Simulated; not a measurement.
## CeAs2Rh2: parallel and opposed starts

A self-consistent run ends on one state, which hangs on the start. Several orders of CeAs2Rh2 are therefore started and their energies compared.

Method: PBE with U = 6 eV on Ce f; plane-wave spin-polarised DFT, collinear, default PAW files, self-consistent single point.

In doubt: a part-filled 4f shell, where there is one, can sit in one of many states, so energies may not be the lowest and differences between runs may mislead.

### Step 1. The starting structure

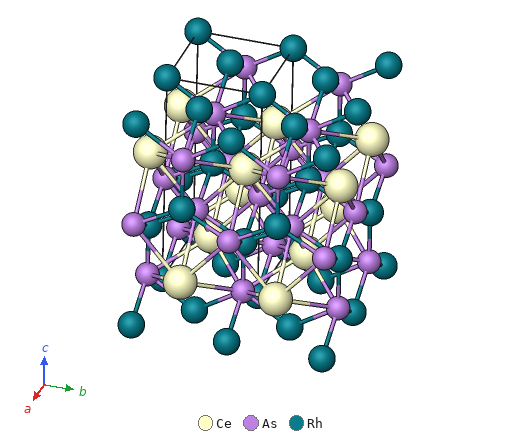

Start, viewed slightly off an axis; cerium light yellow, arsenic purple, rhodium blue. 2×2×1 cells are drawn. Some periodic images of atoms are drawn too.

### Step 2. Order 1, typed as ferro ++

The density is converged from the given moments; the state reached depends on that start.

All moments start parallel, the simplest order.

input.yaml

```yaml
crystal:
  lattice:
    - [4.29569885, 0.0, 0.0]
    - [0.0, 4.29569885, 0.0]
    - [0.0, 0.0, 9.87584478]
  atoms:
    - { symbol: Ce, position: [0.0, 0.5, 0.25413435], spin: 1.0 }
    - { symbol: Ce, position: [0.5, 0.0, 0.74586565], spin: 1.0 }
    - { symbol: As, position: [0.0, 0.0, 0.5] }
    - { symbol: As, position: [0.5, 0.5, 0.5] }
    - { symbol: As, position: [0.0, 0.5, 0.86323945] }
    - { symbol: As, position: [0.5, 0.0, 0.13676055] }
    - { symbol: Rh, position: [0.0, 0.0, 0.0] }
    - { symbol: Rh, position: [0.5, 0.5, 0.0] }
    - { symbol: Rh, position: [0.0, 0.5, 0.61828151] }
    - { symbol: Rh, position: [0.5, 0.0, 0.38171849] }
magnetization:
  spin_polarized: true
kpoints:
  mp_grid: { grid: [10, 10, 6] }
hamiltonian:
  xc: pbe
  hubbard: { sites: [{ species: Ce, l: f, u_eff: 6.0 }] }
scf:
  occupations: { method: fermi_dirac, width: 0.05 }
checkpoint:
  write: ground.run
  compress: false
  write_wavefunctions: false
  write_every: 100000
```

Launch:

```
> dft run input.yaml --threads 8 --pin off --max-ram 15360MiB --backend cpu --events-out ev --progress --plain --runs-dir out
```

Numbers of over 12 decimals in the logs are rounded to 6 here.

What it wrote:

```text
Ce: projections on atomic orbitals take those of the free atom [Kr 4d10] 4f1 5s2 5p6 5d1 6s2, of charge +0.00 (hamiltonian.pseudopotentials.projection_atoms); the dataset's partial waves leave at most 1.4e-5 of an orbital's norm unspanned inside its sphere
As: projections on atomic orbitals take those of the free atom [Ar] 3d10 4s2 4p3, of charge +0.00 (hamiltonian.pseudopotentials.projection_atoms); the dataset's partial waves leave at most 1.7e-6 of an orbital's norm unspanned inside its sphere
Rh: projections on atomic orbitals take those of the free atom [Ar 3d10] 4s2 4p6 4d8 5s1, of charge +0.00 (hamiltonian.pseudopotentials.projection_atoms); the dataset's partial waves leave at most 8.9e-6 of an orbital's norm unspanned inside its sphere
band count auto-derived: 95 (N_el = 152.0; filled up to band 76; 93 by the electrons, moments and atoms)
Engine: dft, aarch64-unknown-linux-gnu
Pseudopotentials: kind: paw
Pseudopotential: Ce, paw, valence charge 12, recommended cutoff 420 eV (normal), Ce.paw
Pseudopotential: As, paw, valence charge 15, recommended cutoff 420 eV (normal), As.paw
Pseudopotential: Rh, paw, valence charge 17, recommended cutoff 420 eV (normal), Rh.paw
Functional definition: PBE
  parameter kappa = 0.804
  parameter beta = 0.066725
  exchange = pbe_x(kappa = kappa, mu = beta*pi^2/3)
  correlation = pbe_c(beta = beta)
Crystal: 10 atoms, lattice volume = 182.239 Å³
Basis set: ecut = 420 eV, 3497 PW (Γ)
Bands: 104, of which v1, the nominal top of the filled ones, is band 76 counted from 1 (75 counted from 0)
Symmetry: 16 space group operations
Space group: P4/nmm (ITA 129), of the structure as read, at distance tolerance 5.7e-5 Å
Magnetic group: BNS 129.411 (UNI 1071), of the structure as read, at distance tolerance 5.7e-5 Å
k-points: 84 of 600
Non-local potential: Ce, projectors of the file, l = 0: 3, l = 1: 2, l = 2: 2, l = 3: 3
Non-local potential: As, projectors of the file, l = 0: 2, l = 1: 2, l = 2: 3, l = 3: 1
Non-local potential: Rh, projectors of the file, l = 0: 3, l = 1: 2, l = 2: 2, l = 3: 1
PAW form: soft (Blöchl's): semilocal exchange-correlation on the pseudo side does not see the compensation charge
PAW one-centre angular grid: Ce, 590 points (default); XC on 64 Gauss nodes
PAW one-centre angular grid: As, 590 points (default); XC on 64 Gauss nodes
PAW one-centre angular grid: Rh, 590 points (default); XC on 64 Gauss nodes
Initial density: superposition of atomic densities (chi_scale 0.1, normalization cell, long waves kept (reshape's long-wave potential 0.05 eV rms))
Initial wavefunctions: pseudopotential atomic-orbital guess
Functional: x = pbe(κ = 0.804, μ = 0.219515), c = pbe(β = 0.066725)
SCF iter   1: F=—  HF=-58203.399747 eV  |F-HF|=—  |Δ(HF+E_count)|=         —  Δρ=9.39e-2 (↑7.31e-2 ↓9.39e-2)  dr2=6.72e1  dr2_m=1.10e0  M=2.006 μB ∫|m|=2.140 μB  β_m=0.30  ethr=3.10e-3  ⟨swp⟩=4.9  Hψ=56578  notcnv=0  defer=330
preconditioner: auto → Kerker (q_TF=auto, 2.647 Å⁻¹)  [metal: Δε(μ)=0.002 eV  Ē_g=9.077 eV  σ=0.050 eV  W_gap=0.01  n_scr=56 (ndim 8)  ℏωp=24.0 eV  f_vac=0.001  D(μ)=5.30/eV (n_scr^D=38)]
spin=Collinear: Kerker preconditioning applied to the charge; magnetization (m = ρ↑ − ρ↓) channel mixes plain (no charge-response kernel on spin).
SCF iter   2: F=—  HF=-58195.663740 eV  |F-HF|=—  |Δ(HF+E_count)|=    7.74e0  Δρ=4.91e-2 (↑2.47e-2 ↓4.91e-2)  dr2=5.28e0  dr2_m=5.55e-1  M=2.008 μB ∫|m|=2.082 μB  β_m=0.35  ethr=3.10e-3  ⟨swp⟩=2.0  Hψ=35753  notcnv=0
SCF iter   3: F=—  HF=-58195.000116 eV  |F-HF|=—  |Δ(HF+E_count)|=   6.64e-1  Δρ=2.80e-2 (↑1.28e-2 ↓2.80e-2)  dr2=1.05e0  dr2_m=1.96e-1  M=2.016 μB ∫|m|=2.081 μB  β_m=0.64  ethr=3.10e-3  ⟨swp⟩=2.6  Hψ=24621  notcnv=2  defer=1
SCF iter   4: F=—  HF=-58194.876810 eV  |F-HF|=—  |Δ(HF+E_count)|=   1.23e-1  Δρ=3.40e-3 (↑3.40e-3 ↓3.29e-3)  dr2=1.23e-1  dr2_m=3.15e-4  M=2.018 μB ∫|m|=2.080 μB  β_m=0.64  ethr=6.91e-4  ⟨swp⟩=3.1  Hψ=36891  notcnv=0
SCF iter   5: F=—  HF=-58194.870068 eV  |F-HF|=—  |Δ(HF+E_count)|=   6.74e-3  Δρ=1.92e-3 (↑1.92e-3 ↓1.73e-3)  dr2=2.80e-2  dr2_m=5.80e-5  M=2.037 μB ∫|m|=2.097 μB  β_m=0.70  ethr=8.10e-5  ⟨swp⟩=2.1  Hψ=32352  notcnv=0
SCF iter   6: F=—  HF=-58194.872767 eV  |F-HF|=—  |Δ(HF+E_count)|=   2.70e-3  Δρ=1.67e-3 (↑1.65e-3 ↓1.67e-3)  dr2=6.76e-2  dr2_m=2.38e-5  M=2.048 μB ∫|m|=2.108 μB  β_m=0.65  ethr=1.84e-5  ⟨swp⟩=2.2  Hψ=33351  notcnv=0
SCF iter   7: F=—  HF=-58194.869320 eV  |F-HF|=—  |Δ(HF+E_count)|=   3.45e-3  Δρ=7.07e-4 (↑7.07e-4 ↓6.73e-4)  dr2=1.75e-3  dr2_m=1.15e-5  M=2.052 μB ∫|m|=2.113 μB  β_m=0.82  ethr=1.84e-5  ⟨swp⟩=2.0  Hψ=20670  notcnv=0
SCF iter   8: F=—  HF=-58194.870800 eV  |F-HF|=—  |Δ(HF+E_count)|=   1.48e-3  Δρ=2.74e-4 (↑2.74e-4 ↓2.33e-4)  dr2=1.58e-3  dr2_m=1.35e-5  M=2.060 μB ∫|m|=2.123 μB  β_m=0.70  ethr=1.15e-6  ⟨swp⟩=2.0  Hψ=28479  notcnv=0
SCF iter   9: F=—  HF=-58194.870687 eV  |F-HF|=—  |Δ(HF+E_count)|=   1.13e-4  Δρ=1.74e-4 (↑1.74e-4 ↓1.55e-4)  dr2=5.66e-4  dr2_m=4.63e-6  M=2.062 μB ∫|m|=2.125 μB  β_m=0.73  ethr=1.04e-6  ⟨swp⟩=2.0  Hψ=19287  notcnv=0
SCF iter  10: F=—  HF=-58194.870680 eV  |F-HF|=—  |Δ(HF+E_count)|=   7.19e-6  Δρ=4.12e-5 (↑4.02e-5 ↓4.12e-5)  dr2=3.16e-5  dr2_m=1.35e-7  M=2.063 μB ∫|m|=2.127 μB  β_m=0.75  ethr=3.73e-7  ⟨swp⟩=1.1  Hψ=17505  notcnv=0
Symmetry: 8 space group operations
k-points: 84 of 600 (time reversal used)
Initial density: handed on by an earlier stage of this run
[...]
iteration 1: the SCF starts in the orbital order of the open f shells that the search before it chose, by its bands or by converging an SCF in each of two, with that order's moments; no other order was found more than 0.2 meV higher (one found slightly lower counts as degenerate)
preconditioner: auto → Kerker (q_TF=auto, 2.647 Å⁻¹)  [metal: Δε(μ)=0.005 eV  Ē_g=9.050 eV  σ=0.050 eV  W_gap=0.03  n_scr=56 (ndim 8)  ℏωp=24.0 eV  f_vac=0.001  D(μ)=6.51/eV (n_scr^D=54)]
spin=Collinear: Kerker preconditioning applied to the charge; magnetization (m = ρ↑ − ρ↓) channel mixes plain (no charge-response kernel on spin).
[...]
SCF iter  12: F=—  HF=-58194.900093 eV  |F-HF|=—  |Δ(HF+E_count)|=   1.13e-7  Δρ=5.43e-6 (↑5.43e-6 ↓3.84e-6)  dr2=4.69e-7  dr2_m=4.07e-9  M=2.045 μB ∫|m|=2.198 μB  β_m=0.85  ethr=1.13e-10  ⟨swp⟩=2.0  Hψ=27589  notcnv=0
SCF iter  13: F=—  HF=-58194.900093 eV  |F-HF|=—  |Δ(HF+E_count)|=   1.39e-7  Δρ=3.90e-6 (↑3.90e-6 ↓3.34e-6)  dr2=1.57e-7  dr2_m=1.82e-9  M=2.045 μB ∫|m|=2.198 μB  β_m=0.78  ethr=1.13e-10  ⟨swp⟩=2.0  Hψ=24278  notcnv=0
iter 14 met the thresholds in force, and the SCF goes on: an eigenvalue changes by 0.85 meV, over its tolerance of 0.50 meV (output.eigenvalues, Limitations)
SCF iter  14: F=-58194.900093 eV  HF=-58194.900093 eV  |F-HF|=2.82e-8  |Δ(HF+E_count)|=   4.57e-8  Δρ=2.42e-6 (↑2.34e-6 ↓2.42e-6)  dr2=4.20e-8  dr2_m=1.21e-9  M=2.045 μB ∫|m|=2.198 μB  β_m=0.69  ethr=6.58e-11  ⟨swp⟩=3.1  Hψ=37563  notcnv=0
iter 15 met the thresholds in force, and the SCF goes on: an eigenvalue changes by 0.71 meV, over its tolerance of 0.50 meV (output.eigenvalues, Limitations)
SCF iter  15: F=-58194.900093 eV  HF=-58194.900093 eV  |F-HF|=1.66e-8  |Δ(HF+E_count)|=   3.40e-8  Δρ=1.88e-6 (↑1.64e-6 ↓1.88e-6)  dr2=2.53e-8  dr2_m=7.89e-10  M=2.045 μB ∫|m|=2.198 μB  β_m=1.00  ethr=2.76e-11  ⟨swp⟩=1.5  Hψ=42939  notcnv=0
Mixer restart at iter 15: flushing history
SCF iter  16: F=-58194.900086 eV  HF=-58194.900093 eV  |F-HF|=7.43e-6  |Δ(HF+E_count)|=   3.56e-7  Δρ=1.61e-5 (↑1.61e-5 ↓1.53e-5)  dr2=7.67e-6  dr2_m=6.82e-10  M=2.045 μB ∫|m|=2.198 μB  β_m=1.00  ethr=1.67e-11  ⟨swp⟩=2.2  Hψ=30225  notcnv=0  κ⁻¹=1.0e0(r=1)
SCF iter  17: F=-58194.900093 eV  HF=-58194.900093 eV  |F-HF|=9.41e-8  |Δ(HF+E_count)|=   3.43e-7  Δρ=2.46e-6 (↑2.46e-6 ↓2.34e-6)  dr2=1.05e-7  dr2_m=1.18e-10  M=2.045 μB ∫|m|=2.198 μB  β_m=1.00  ethr=1.67e-11  ⟨swp⟩=2.2  Hψ=30559  notcnv=0  κ⁻¹=3.5e-3(r=2)
SCF iter  18: F=-58194.900093 eV  HF=-58194.900093 eV  |F-HF|=3.14e-9  |Δ(HF+E_count)|=   1.00e-8  Δρ=9.48e-7 (↑8.78e-7 ↓9.48e-7)  dr2=8.80e-9  dr2_m=9.41e-11  M=2.045 μB ∫|m|=2.198 μB  ethr=1.67e-11  ⟨swp⟩=1.2  Hψ=40745  notcnv=0
SCF 1 converged in 18 iterations: F = -58194.900093 eV  dr2 = 8.80e-9
  greatest PAW one-centre occupation: 1.000 electrons in one spin orbital (limit 2), on the Rh atom at site 9 (counted from 0), in its partial waves of l = 0
the search or the solves at the SCF's close seem to have found levels that the self-consistency loop had missed (the run counts 1). By its estimate they hold under 1e-12 electrons; where the run keeps them, the occupations were computed again with them
SCF converged after 28 iterations (10 of them in the search for the orbital order of the open f shells)
an eigenvalue changed by more than its tolerance at an iteration that met the thresholds in force, so the SCF went on 2 times, its first undamped step at iteration 15 of the SCF that gives the result: the last check found none over its tolerance
Magnetization: 2.0447 μB (77.0223 up, 74.9777 down)
Absolute magnetization: 2.1618 μB (∫|ρ↑−ρ↓|, with the PAW one-centre terms)
Spin contamination: 0.1470 ħ² per cell (⟨S²⟩ above its minimum at these occupations)
Per-site moments (μB) at R_I (Å): [(0.997191, 1.337230), (0.997191, 1.337230), (-0.00214082, 1.008542), (-0.00287927, 1.008542), (-0.00330028, 0.997906), (-0.00330028, 0.997906), (0.00866456, 1.046600), (-0.010676, 1.046600), (-0.00510444, 0.997906), (-0.00510444, 0.997906)]
Free energy (F): -58194.900093 eV
Harris-Foulkes:  -58194.900093 eV  (|F-HF|=3.14e-9)
Internal energy: -58194.845740 eV  (E = F + TS)
E sigma→0 (E₀):  -58194.872917 eV
Entropy (-TS):   -0.054353 eV (-5.435 meV/atom)
Fermi energy:    16.888670 eV
--- Per-component energies (eV) ---
  E_band       = -1231.830906
  E_kinetic    = 3463.099208
  E_local      = -15560.535284  (includes V_loc(G=0)·N_el)
  E_nonlocal   = -1331.168171
  E_hartree    = 7119.983281
  E_xc         = -1656.398952
  E_vxc        = -1934.809687  (∫ρ·V_xc dr)
  E_hubbard    = 0.534971  (on-site DFT+U / exact-exchange correction)
  E_vhub       = -5.375729  (the Hubbard potential's part of the band-sum identity)
  E_paw        = -32658.133112  (= ΣΔE_a)
  E_vpaw       = -103.018444  (= ΣTr[D̂ρ^β])
  E_aug_tail   = 0.003528  (compensation charges beyond the density's cutoff)
  E_ewald      = -17572.231209
  E_smearing   = -0.054353  (= −TS)
  E_closure    = -0.000000  (closes the sum)
  Σ components = -58194.900093   (vs F -58194.900093, Δ=0.00e0)
--- Band table (eV; the first three rows and the last of 168) ---
  k-point 0 ↑: bands = [... 72 lower, 16.1458, 16.1458, 16.4900, 16.5947, 17.2469, 18.1574, 18.2370, 18.2370, ... 24 higher]
  k-point 1 ↑: bands = [... 72 lower, 16.0832, 16.0832, 16.4060, 16.5947, 17.2864, 18.1309, 18.1514, 18.3677, ... 24 higher]
  k-point 2 ↑: bands = [... 72 lower, 15.9627, 15.9871, 16.2458, 16.5947, 17.3522, 17.7442, 18.0823, 18.6945, ... 24 higher]
  k-point 83 ↓: bands = [... 72 lower, 15.3381, 15.3381, 15.5159, 15.5557, 16.9898, 16.9969, 19.8279, 19.8279, ... 24 higher]
Occupation matrices written to <dir>
```

It took 3.4 min on 8 threads of Arm Neoverse V2, shared host; peak memory 3.4 GiB.

The column dr2 measures how far the density is from self-consistency, as an energy; F and HF (Harris–Foulkes) agree once it is small.

Site moment by atom:

| atom | site moment (μB) |
| --- | --- |
| Ce1 | 0.997 |
| Ce2 | 0.997 |
| As3 | -0.002 |
| As4 | -0.003 |
| As5 | -0.003 |
| As6 | -0.003 |
| Rh7 | 0.009 |
| Rh8 | -0.011 |
| Rh9 | -0.005 |
| Rh10 | -0.005 |

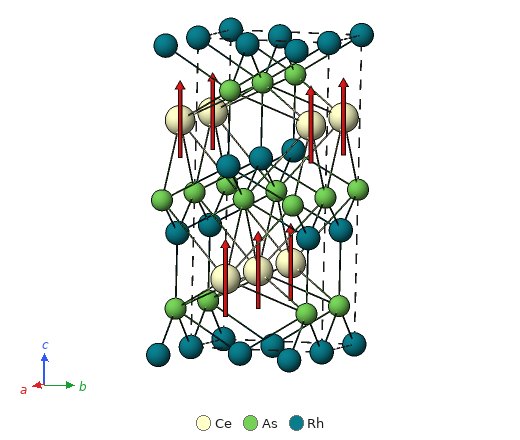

Site moment as arrows, the longest 0.997 μB. Up and down stand for the sign. Arrows give size and sign along the axis of quantisation, drawn up and down the page. 2×1×1 cells are drawn. Some periodic images of atoms are drawn too.

The run ends ferromagnetic, with moments up to 0.997 μB.

(Continued in part 2 of 3.)

[Logs and program files are shortened in this print: banners, set-up blocks, solver, clock and traceback lines can be left out without a mark of their own.]

[Logs are printed without paths, hosts, clocks, repeated set-up lines and the standing remarks that a program may print on its own settings, such as how far it seeks lower states.]

[Hosts, paths, dates, database ids (printed as entryN), source tags and the programs' standing remarks are cut or masked in the printed files.]

[Where a cell is said to come from a database of computed structures, the database is the Materials Project.]
